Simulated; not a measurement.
**Cl2 on WC (100)**

The task, for WC: adsorb Cl2 from several starts and take the binding apart.

Program: an electronic-structure code. Level of theory: DFT PBE+D3(BJ), scalar-relativistic, plane waves, PAW. These are calculated values, not measurements.

2 further runs of the same task are left out: 2 set aside as unsound or not needed.

## (1) The system as given

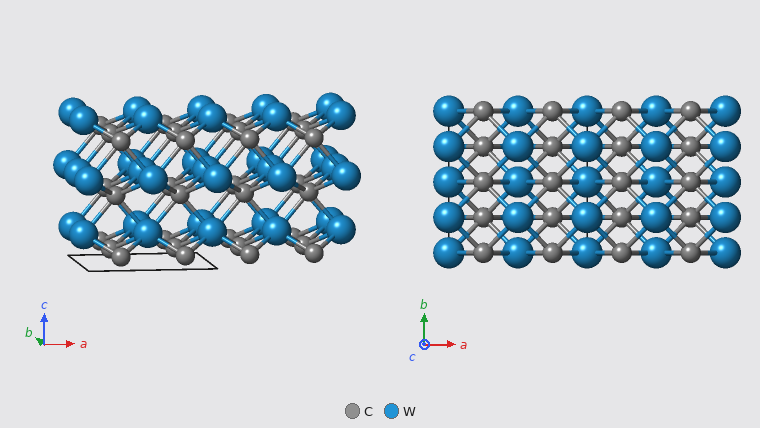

Start, viewed from the side (left, normal up) and from above (right); carbon grey, tungsten blue; 2×1 surface cells, with atoms on the cell's edges repeated; the outline under the slab is one cell, and the vacuum is left out.

Coordinates:

```
CELL_PARAMETERS angstrom
5.66533 0.00000 0.00000
0.00000 5.80381 0.00000
0.00000 0.00000 21.86396
ATOMIC_POSITIONS crystal
C 0.25000 0.00000 0.36590
C 0.25000 0.50000 0.36590
C 0.75000 0.00000 0.36590
C 0.75000 0.50000 0.36590
W 0.00000 0.75000 0.40421
W 0.00000 0.25000 0.40421
W 0.50000 0.75000 0.40421
W 0.50000 0.25000 0.40421
C 0.25000 0.75000 0.48084
C 0.25000 0.25000 0.48084
C 0.75000 0.75000 0.48084
C 0.75000 0.25000 0.48084
W 0.00000 0.50000 0.51963
W 0.00000 0.00000 0.51963
W 0.50000 0.50000 0.51963
W 0.50000 0.00000 0.51963
C 0.25000 0.50000 0.59707
C 0.25000 0.00000 0.59707
C 0.75000 0.50000 0.59707
C 0.75000 0.00000 0.59707
W 0.00000 0.25000 0.63280
W 0.00000 0.75000 0.63280
W 0.50000 0.25000 0.63280
W 0.50000 0.75000 0.63280
```

Planes are indexed in the bulk's conventional cell (P-6m2 (No. 187)), a = 2.902 Å, b = 2.902 Å, c = 2.833 Å, α = 90.00°, β = 90.00°, γ = 120.00°.

This (100) slab, 5.9 Å thick as cut, with 16 Å of vacuum, in a 2×2 surface cell; its outer planes are W (top) and C (bottom), was relaxed beforehand with its lower half held: -127624.2346 eV, work function 5.31 eV (top face), 5.91 eV (bottom face), dipole along +c 0.108 e·Å per cell.

## (2) Cl2, upright, over a bridge (C-W) site

File input.yaml:

```yaml
crystal:
  lattice:
    - [5.6653313024, 0.0, 0.0]
    - [0.0, 5.8038113753, 0.0]
    - [0.0, 0.0, 25.8620561048]
  atoms:
    - { symbol: C, position: [0.25, 0.0, 0.3093334872] }
    - { symbol: C, position: [0.25, 0.5, 0.3093334872] }
    - { symbol: C, position: [0.75, 0.0, 0.3093334872] }
    - { symbol: C, position: [0.75, 0.5, 0.3093334872] }
    - { symbol: W, position: [0.0, 0.75, 0.3417248799] }
    - { symbol: W, position: [0.0, 0.25, 0.3417248799] }
    - { symbol: W, position: [0.5, 0.75, 0.3417248799] }
    - { symbol: W, position: [0.5, 0.25, 0.3417248799] }
    - { symbol: C, position: [0.25, 0.75, 0.4065076652] }
    - { symbol: C, position: [0.25, 0.25, 0.4065076652] }
    - { symbol: C, position: [0.75, 0.75, 0.4065076652] }
    - { symbol: C, position: [0.75, 0.25, 0.4065076652] }
    - { symbol: W, position: [0.0, 0.5, 0.4393005249] }
    - { symbol: W, position: [0.0, 0.0, 0.4393005249] }
    - { symbol: W, position: [0.5, 0.5, 0.4393005249] }
    - { symbol: W, position: [0.5, 0.0, 0.4393005249] }
    - { symbol: C, position: [0.25, 0.5, 0.5047710234] }
    - { symbol: C, position: [0.25, 0.0, 0.5047710234] }
    - { symbol: C, position: [0.75, 0.5, 0.5047710234] }
    - { symbol: C, position: [0.75, 0.0, 0.5047710234] }
    - { symbol: W, position: [0.0, 0.25, 0.534969568] }
    - { symbol: W, position: [0.0, 0.75, 0.534969568] }
    - { symbol: W, position: [0.5, 0.25, 0.534969568] }
    - { symbol: W, position: [0.5, 0.75, 0.534969568] }
    - { symbol: Cl, position: [0.125, 0.375, 0.6741696373] }
    - { symbol: Cl, position: [0.125, 0.375, 0.7514295423] }
basis:
  ecutwfc: 420
kpoints:
  mp_grid: { grid: [4, 3, 1] }
hamiltonian:
  xc: pbe
  dispersion: d3bj
scf:
  occupations: { method: gaussian, width: 0.1 }
output:
  forces: true
  eigenvalues: true
  write_density: true
  write_potential: true
  elf: true
  volumetric_format: npy
relax:
  adjacent_minimum: "off"
  f_tol: 0.04
  max_steps: 100
  constraints: [{ sites: [0, 1, 2, 3, 4, 5, 6, 7, 8, 9, 10, 11] }]
efield:
  axis: 3
  dipole_correction: true
  ramp_width: 0.04
```

Started as:

```sh
$ dft run input.yaml --threads 4 --pin off --max-ram 10240MiB --backend cpu --events-out ev --progress --plain --runs-dir out
```

Standard output:

```text
Warning: RAYON_NUM_THREADS=4 ignored (pool sized by the plan → 4); use --threads N
Engine: dft, aarch64-unknown-linux-gnu
Pseudopotentials: kind: paw
Pseudopotential: C, paw, valence charge 4, recommended cutoff 420 eV (normal), C.paw
Pseudopotential: W, paw, valence charge 14, recommended cutoff 420 eV (normal), W.paw
Pseudopotential: Cl, paw, valence charge 7, recommended cutoff 420 eV (normal), Cl.paw
Functional definition: PBE
  parameter kappa = 0.804
  parameter beta = 0.06672455060314922
  exchange = pbe_x(kappa = kappa, mu = beta*pi^2/3)
  correlation = pbe_c(beta = beta)
Crystal: 26 atoms, lattice volume = 850.358 Å³
Basis set: ecut = 420 eV, 16691 PW (Γ), exchange–correlation on 80×80×360 points (8 copies of the dense FFT grid, shifted against one another)
Bands: 141, of which v1, the nominal top of the filled ones, is band 115 counted from 1 (114 counted from 0)
Symmetry: 1 space group operations
Space group: P1 (ITA 1), of the structure as read, at distance tolerance 9.5e-5 Å
k-points: 7 of 12 (time reversal used)
Non-local potential: C, projectors of the file, l = 0: 2, l = 1: 2, l = 2: 1
Non-local potential: W, projectors of the file, l = 0: 3, l = 1: 2, l = 2: 2, l = 3: 1
Non-local potential: Cl, projectors of the file, l = 0: 2, l = 1: 2, l = 2: 2
PAW form: soft (Blöchl's): semilocal exchange-correlation on the pseudo side does not see the compensation charge
PAW one-centre angular grid: C, 110 points (default); XC on 64 Gauss nodes
PAW one-centre angular grid: W, 590 points (default); XC on 64 Gauss nodes
PAW one-centre angular grid: Cl, 110 points (default); XC on 64 Gauss nodes
Initial density: superposition of atomic densities (neutral atoms: chi_scale 0, normalization atom), corrected by the library's trained network
Initial wavefunctions: pseudopotential atomic-orbital guess
Functional: x = pbe(κ = 0.804, μ = 0.2195149727645171), c = pbe(β = 0.06672455060314922)
SCF iter   1: F=—  HF=-129784.575271 eV  |F-HF|=—  |Δ(HF+E_count)|=         —  Δρ=1.63e-2  dr2=5.37e1  ethr=1.77e-3  p=-0.044 e·Å  D=-9.28e-3 V/Å  ΔV_dip=0.24 eV  dr2_dipole=1.83e1  V_vac-E_F(+/−)=6.05/5.80 eV  ⟨swp⟩=9.0  Hψ=5048  notcnv=0  defer=16
efield: sawtooth ramp at fractional position 0.0104 (placed from the atoms, in the widest stretch of the axis that holds none; the zero of the levels goes with the place), width 0.0400; the density the first Hamiltonian is built on has a dipole p = -0.044 e·Å; the dipole correction subtracts the counter field D = -9.28e-3 V/Å, which shifts the + side's vacuum level by +0.24 eV against the − side's; the planar-averaged density in the ramp window peaks in size at 7.3e-5 e/Å³
preconditioner: auto → LDOS  [metal: Δε(μ)=0.051 eV  Ē_g=7.616 eV  σ=0.100 eV  W_gap=0.28  n_scr=136 (ndim 8)  ℏωp=14.7 eV  f_vac=0.574  D(μ)=14.60/eV (n_scr^D=86)  β→1.0]
SCF iter   2: F=—  HF=-129783.750026 eV  |F-HF|=—  |Δ(HF+E_count)|=   8.25e-1  Δρ=8.54e-3  dr2=1.82e0  ethr=1.77e-3  p=-0.013 e·Å  D=-2.87e-3 V/Å  ΔV_dip=0.07 eV  dr2_dipole=1.54e-2  V_vac-E_F(+/−)=5.93/5.86 eV  ⟨swp⟩=2.4  Hψ=1440  notcnv=0  defer=127
SCF iter   3: F=—  HF=-129783.580193 eV  |F-HF|=—  |Δ(HF+E_count)|=   1.70e-1  Δρ=2.86e-3  dr2=6.41e-2  ethr=7.89e-4  p=0.001 e·Å  D=3.15e-4 V/Å  ΔV_dip=-0.01 eV  dr2_dipole=1.61e-3  V_vac-E_F(+/−)=5.86/5.87 eV  ⟨swp⟩=2.1  Hψ=1314  notcnv=0  defer=128
SCF iter   4: F=—  HF=-129783.578627 eV  |F-HF|=—  |Δ(HF+E_count)|=   1.57e-3  Δρ=1.78e-3  dr2=1.09e-1  ethr=2.79e-5  p=-0.003 e·Å  D=-6.01e-4 V/Å  ΔV_dip=0.02 eV  dr2_dipole=3.10e-2  V_vac-E_F(+/−)=5.91/5.89 eV  ⟨swp⟩=2.9  Hψ=1468  notcnv=0  defer=128
SCF iter   5: F=—  HF=-129783.575671 eV  |F-HF|=—  |Δ(HF+E_count)|=   2.96e-3  Δρ=5.27e-4  dr2=5.42e-3  ethr=2.79e-5  p=0.003 e·Å  D=6.80e-4 V/Å  ΔV_dip=-0.02 eV  dr2_dipole=1.75e-5  V_vac-E_F(+/−)=5.89/5.91 eV  ⟨swp⟩=2.0  Hψ=1290  notcnv=0  defer=125
SCF iter   6: F=—  HF=-129783.574601 eV  |F-HF|=—  |Δ(HF+E_count)|=   1.07e-3  Δρ=1.89e-4  dr2=1.20e-3  ethr=2.36e-6  p=0.002 e·Å  D=4.70e-4 V/Å  ΔV_dip=-0.01 eV  dr2_dipole=2.99e-4  V_vac-E_F(+/−)=5.90/5.91 eV  ⟨swp⟩=2.3  Hψ=1493  notcnv=0  defer=125
SCF iter   7: F=—  HF=-129783.574705 eV  |F-HF|=—  |Δ(HF+E_count)|=   1.04e-4  Δρ=9.05e-5  dr2=2.62e-4  ethr=5.21e-7  p=0.003 e·Å  D=6.11e-4 V/Å  ΔV_dip=-0.02 eV  dr2_dipole=7.91e-5  V_vac-E_F(+/−)=5.89/5.91 eV  ⟨swp⟩=2.3  Hψ=1351  notcnv=0  defer=113
SCF iter   8: F=-129783.574723 eV  HF=-129783.574732 eV  |F-HF|=8.15e-6  |Δ(HF+E_count)|=   2.69e-5  Δρ=2.87e-5  dr2=1.47e-5  ethr=1.74e-8  p=0.003 e·Å  D=5.79e-4 V/Å  ΔV_dip=-0.01 eV  dr2_dipole=5.14e-6  V_vac-E_F(+/−)=5.90/5.91 eV  ⟨swp⟩=27.9  Hψ=12171  notcnv=0
SCF 1 converged in 8 iterations: F = -129783.574723 eV  dr2 = 1.47e-5
relax step   1: F+E_penalty+E_count = -129783.57472348 eV  Δ(F+E_penalty+E_count) = +0.000e0 eV  max|allowed force component| = 1.108e0 eV/Å  Δτ_max = 0.0000 Å  (8 SCF iters, dr2 threshold 4.00e-5 eV, accepted)
[... from here on, the SCF cycles and remarks between the steps are left out, and one step in 5 is shown ...]
relax step   2: F+E_penalty+E_count = -129783.68456017 eV  Δ(F+E_penalty+E_count) = -1.098e-1 eV  max|allowed force component| = 8.175e-1 eV/Å  Δτ_max = 0.1947 Å  (5 SCF iters, dr2 threshold 7.68e-5 eV, accepted)
relax step   5: F+E_penalty+E_count = -129784.18997292 eV  Δ(F+E_penalty+E_count) = -2.167e-1 eV  max|allowed force component| = 1.606e0 eV/Å  Δτ_max = 0.1946 Å  (6 SCF iters, dr2 threshold 1.00e-4 eV, accepted)
relax step  10: F+E_penalty+E_count = -129785.43133172 eV  Δ(F+E_penalty+E_count) = -1.067e-1 eV  max|allowed force component| = 4.218e-1 eV/Å  Δτ_max = 0.2000 Å  (7 SCF iters, dr2 threshold 1.01e-5 eV, accepted)
relax step  15: F+E_penalty+E_count = -129785.87503864 eV  Δ(F+E_penalty+E_count) = -1.233e-1 eV  max|allowed force component| = 5.030e-1 eV/Å  Δτ_max = 0.1960 Å  (5 SCF iters, dr2 threshold 1.00e-4 eV, accepted)
relax step  20: F+E_penalty+E_count = -129787.10479145 eV  Δ(F+E_penalty+E_count) = -3.541e-1 eV  max|allowed force component| = 1.569e0 eV/Å  Δτ_max = 0.1979 Å  (5 SCF iters, dr2 threshold 1.00e-4 eV, accepted)
relax step  25: F+E_penalty+E_count = -129788.68096629 eV  Δ(F+E_penalty+E_count) = -1.824e-1 eV  max|allowed force component| = 4.513e-1 eV/Å  Δτ_max = 0.1950 Å  (5 SCF iters, dr2 threshold 1.00e-4 eV, accepted)
relax step  30: F+E_penalty+E_count = -129789.11375186 eV  Δ(F+E_penalty+E_count) = -1.496e-2 eV  max|allowed force component| = 4.545e-2 eV/Å  Δτ_max = 0.0972 Å  (8 SCF iters, accepted)
relax step  34: F+E_penalty+E_count = -129789.11790287 eV  Δ(F+E_penalty+E_count) = -6.375e-4 eV  max|allowed force component| = 3.953e-2 eV/Å  Δτ_max = 0.0882 Å  (8 SCF iters, accepted)
WARN: The output density's exchange-correlation potential varies sharply where the density is thin. Do not read a vacuum level from v_tot or v_xc, or from such a field of the output density. On a cell that repeats whose density bears no net charge and no dipole along the vacuum's axis use v_es (v_loc + v_h of the components); under efield.dipole_correction with no amplitude use v_es + v_field, which holds any external_charges[].barrier, or the levels of the report's work_function block, which leave it out; under a non-zero efield.amplitude the vacuum is tilted and has no level; on a cell that repeats and bears such a dipole with no correction it is tilted too, and efield.dipole_correction with no amplitude gives each side of its ramp a level where efield: is served; in a cell that repeats whose density bears a net charge (total_charge, or a fill off its count) it is curved and has none; of a slab under crystal.periodic whose density bears no net charge use v_es, which has a level on each side, short of where the two are joined; of another it falls or rises all the way out and has none; of a slab beside external_charges read slab_vacuum_level instead, which it has where they leave it neutral. The grid or the basis barely resolves most such structure, and the values can differ between equally converged runs; as a rule a tighter scf.convergence.dr2_threshold does not remove it. Where the density itself ripples (under the LDA too) a higher basis.ecutwfc lessens it. The files hold the spikes' plane waves up to the density's cutoff. Files: v_tot_of_output_density and the like, and their columns of v_z.tsv (output.write_potential); v_xc_of_output_density and the like, and their columns of v_comp_z.tsv (output.write_potential_components). Measured: with its Gaussian average of σ = 0.25 Å subtracted twice, the exchange-correlation potential is over 0.1 eV at 41 of the grid points where the equally averaged density (valence and model cores) is under 1e-3 e/Å³, and 0.192 eV at the most among them, at an averaged density of 9.7e-4 e/Å³. The input density's (outcome.potential() and, of a run that writes arrays, v_tot and v_xc) is over 0.1 eV, so measured, at 45 points of its own thin density, 0.191 eV at the most. See output.write_potential in the manual, Limitations
SCF converged after 8 iterations
Free energy (F): -129789.117903 eV
Harris-Foulkes:  -129789.117903 eV  (|F-HF|=8.66e-8)
Internal energy: -129789.055422 eV  (E = F + TS)
E sigma→0 (E₀):  -129789.086662 eV
Entropy (-TS):   -0.062481 eV (-2.403 meV/atom)
Fermi energy:    3.126695 eV
Dipole field:    D = 0.054683 V/Å  (p = 0.256977 e·Å, saw-weighted, corrected)
Work function:   Φ+ = 4.4941 eV   Φ− = 5.9083 eV
Levels:          The Fermi level and band energies are counted from a zero that moves with the ramp; work functions are not
--- Per-component energies (eV) ---
  E_band       = -4552.028523
  E_kinetic    = 6785.576694
  E_local      = -305959.433730  (includes V_loc(G=0)·N_el)
  E_nonlocal   = 373.695153
  E_hartree    = 149803.701084
  E_xc         = -3993.184919
  E_vxc        = -3822.923804  (∫ρ·V_xc dr)
  E_paw        = -105251.447536  (= ΣΔE_a)
  E_vpaw       = -1564.932457  (= ΣTr[D̂ρ^β])
  E_aug_tail   = -0.000512  (compensation charges beyond the density's cutoff)
  E_efield     = 0.007026  (sawtooth field / dipole correction)
  E_vefield    = 28.568207  (∫n·V_field dr)
  E_ewald      = 128460.452152
  E_disp       = -8.420834  (pairwise vdW)
  E_smearing   = -0.062481  (= −TS)
  E_closure    = 0.000000  (closes the sum)
  Σ components = -129789.117903   (vs F -129789.117903, Δ=0.00e0)
--- Forces (eV/Å), atoms counted from 1 ---
  atom   1  C     -0.00865634    -0.01807748     2.54764821
  atom   2  C      0.01336537    -0.00729564     2.49450160
  atom   3  C      0.01565269    -0.00557613     2.54262296
  atom   4  C     -0.01825456     0.01079315     2.49643437
  atom   5  W     -0.00918325     0.05896852    -2.51729260
  atom   6  W     -0.01023761    -0.05891451    -2.44809922
  atom   7  W      0.02684083     0.08546995    -2.63002207
  atom   8  W      0.00063151    -0.07034654    -2.54221216
  atom   9  C     -0.06960832     0.16362488     0.01493586
  atom  10  C     -0.08696861    -0.18222015     0.00841852
  atom  11  C      0.06109274     0.23417360     0.01394705
  atom  12  C      0.09080703    -0.18955910     0.01173704
  atom  13  W      0.00406410    -0.00680366     0.00144665
  atom  14  W      0.00319692     0.00154050     0.00387013
  atom  15  W     -0.00866041    -0.01016700     0.00846510
  atom  16  W     -0.01458555     0.01339975     0.00534524
  atom  17  C      0.00246101     0.01296034     0.00299170
  atom  18  C      0.00823095     0.01208866    -0.01699059
  atom  19  C     -0.00708774    -0.00468178    -0.00058624
  atom  20  C     -0.00510114    -0.01487510    -0.00105922
  atom  21  W      0.02640260     0.00582984     0.03506866
  atom  22  W      0.00106853     0.00407651    -0.01491851
  atom  23  W      0.00773534    -0.01139077     0.00735586
  atom  24  W     -0.02475187    -0.03952640    -0.01123107
  atom  25  Cl     0.01007855     0.00925462     0.00195250
  atom  26  Cl    -0.00854082     0.00725285    -0.01427888
  max |Σ_I F_I| component: 5.09e-5 eV/Å
--- Band table (eV; the first three rows and the last of 7) ---
[... 4 lines left out ...]
--- Relaxed structure (34 steps of the walk, 33 accepted, 0 SCFs on fresh bases) ---
  F+E_penalty+E_count = -129789.11790287 eV   max|allowed force component| = 3.953e-2 eV/Å
  atoms:
    - { symbol: C, position: [0.25, 0.0, 0.30933348720000003] }
    - { symbol: C, position: [0.25, 0.5, 0.30933348720000003] }
    - { symbol: C, position: [0.75, 0.0, 0.30933348720000003] }
    - { symbol: C, position: [0.75, 0.5, 0.30933348720000003] }
    - { symbol: W, position: [0.0, 0.7499999999999999, 0.34172487990000006] }
    - { symbol: W, position: [0.0, 0.25, 0.34172487990000006] }
    - { symbol: W, position: [0.5, 0.7499999999999999, 0.34172487990000006] }
    - { symbol: W, position: [0.5, 0.25, 0.34172487990000006] }
    - { symbol: C, position: [0.25, 0.7499999999999999, 0.40650766520000003] }
    - { symbol: C, position: [0.25, 0.25, 0.40650766520000003] }
    - { symbol: C, position: [0.75, 0.7499999999999999, 0.40650766520000003] }
    - { symbol: C, position: [0.75, 0.25, 0.40650766520000003] }
    - { symbol: W, position: [-0.0009921921489243766, 0.5001902742239303, 0.4383734784006414] }
    - { symbol: W, position: [0.0007579558139980432, -0.0004716210138790239, 0.4402752572951031] }
    - { symbol: W, position: [0.5009478698299633, 0.5005090828517124, 0.4384985129707808] }
    - { symbol: W, position: [0.49916825407302534, -0.0005085503198612327, 0.4399670218148534] }
    - { symbol: C, position: [0.24584520623054157, 0.4989073012948484, 0.5020690405654629] }
    - { symbol: C, position: [0.2513892061268783, -0.002574054038315109, 0.506523759132312] }
    - { symbol: C, position: [0.7509063104680606, 0.5009152626500004, 0.5026934822253055] }
    - { symbol: C, position: [0.749477019074508, 0.001293661885686498, 0.5059711469001918] }
    - { symbol: W, position: [-0.0028333216503188285, 0.253058846500673, 0.53534700319887] }
    - { symbol: W, position: [-0.003964078114196985, 0.7407347832286324, 0.53838408472282] }
    - { symbol: W, position: [0.499252655310484, 0.258037944122273, 0.533835019157952] }
    - { symbol: W, position: [0.505984095520748, 0.7442659097812416, 0.5341022814098396] }
    - { symbol: Cl, position: [0.30900032666814514, 0.5500932188799856, 0.6074080527595674] }
    - { symbol: Cl, position: [-0.022392784714360126, 0.013377642155284197, 0.6147314850973574] }
```

Wall time 24 min (4 threads of Arm Neoverse V1, shared host); peak memory 2.7 GiB.

Relaxation path:

| step | energy from step 1 (eV/cell) | largest force component (eV/Å) |
| --- | --- | --- |
| 1 | 0.0000 | 1.1084 |
| 2 | -0.1098 | 0.8175 |
| 3 | -0.2345 | 0.9125 |
| 4 | -0.3985 | 1.2262 |
| 5 | -0.6153 | 1.6062 |
| 6 | -0.8917 | 1.9533 |
| 7 | -1.2102 | 2.0605 |
| 8 | -1.5128 | 1.7241 |
| 9 | -1.7499 | 0.4028 |
| 10 | -1.8566 | 0.4218 |
| 11 | -1.9260 | 0.1942 |
| 12 | -1.9965 | 0.2103 |
| 13 | -2.0769 | 0.2845 |
| 14 | -2.1770 | 0.3907 |
| 15 | -2.3003 | 0.5030 |
| 16 | -2.4537 | 0.6397 |
| 17 | -2.6472 | 0.8158 |
| 18 | -2.8845 | 1.0338 |
| 19 | -3.1760 | 1.2979 |
| 20 | -3.5301 | 1.5690 |
| 21 | -3.9246 | 1.7437 |
| 22 | -4.3395 | 1.6057 |
| 23 | -4.6768 | 0.9933 |
| 24 | -4.9238 | 0.5999 |
| 25 | -5.1062 | 0.4513 |
| 26 | -5.2588 | 0.3983 |
| 27 | -5.4245 | 0.5002 |
| 28 | -5.5241 | 0.2188 |
| 29 | -5.5143 | 0.3705 |
| 30 | -5.5390 | 0.0454 |
| 31 | -5.5399 | 0.1266 |
| 32 | -5.5418 | 0.0372 |
| 33 | -5.5425 | 0.0256 |
| 34 | -5.5432 | 0.0395 |

Step 1 is the start. Step 29 was tried and not accepted.

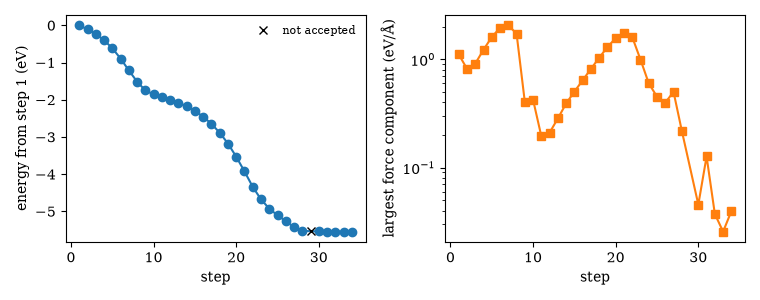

Energy and largest force along the relaxation.

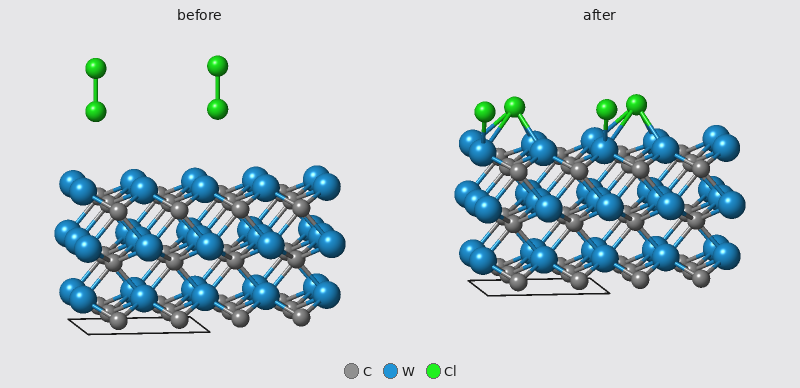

The structure before (left) and after (right) the relaxation, drawn at the same scale.

The cell repeats along c, and a dipole correction in the vacuum removes the field between the copies.

Atoms 1, 2, 3, 4, 5, 6, 7, 8, 9, 10, 11, 12, counted from 1, stay fixed.

This gives work function 4.49 eV (top face), 5.91 eV (bottom face); dipole along +c 0.257 e·Å per cell.

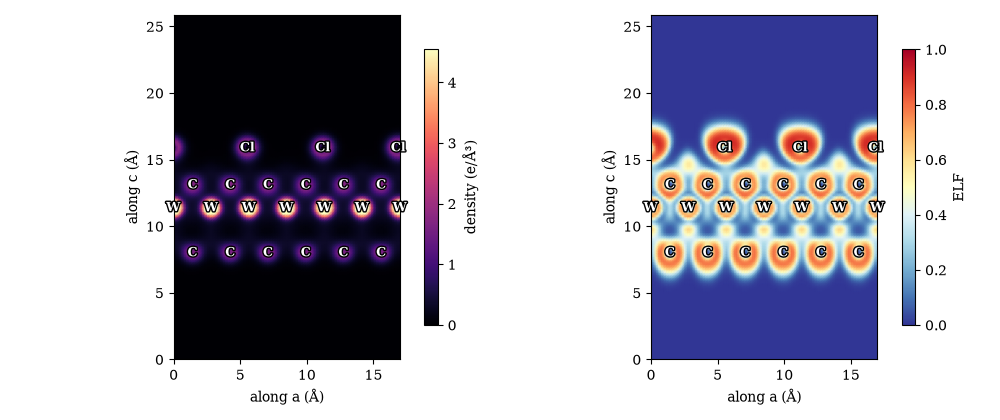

Density (left) and ELF (right) in a lattice plane of the grid's cell (edges 5.67 and 25.86 Å, at 0.000 of the third edge), which holds C and W and Cl. Only atoms in the plane are labelled; the density scale stops at 4.54 e/Å³. Both are smooth fields of the valence electrons: close to the nuclei they are not physical.

Maxima of ELF outside the ion cores: 0.91 beside Cl, off the lines to its neighbours, 0.8 Å from Cl; 0.88 in the shell around Cl, 0.7 Å from Cl; 0.84 in the shell around C, 0.7 Å from C.

(Continued in part 2 of 3.)
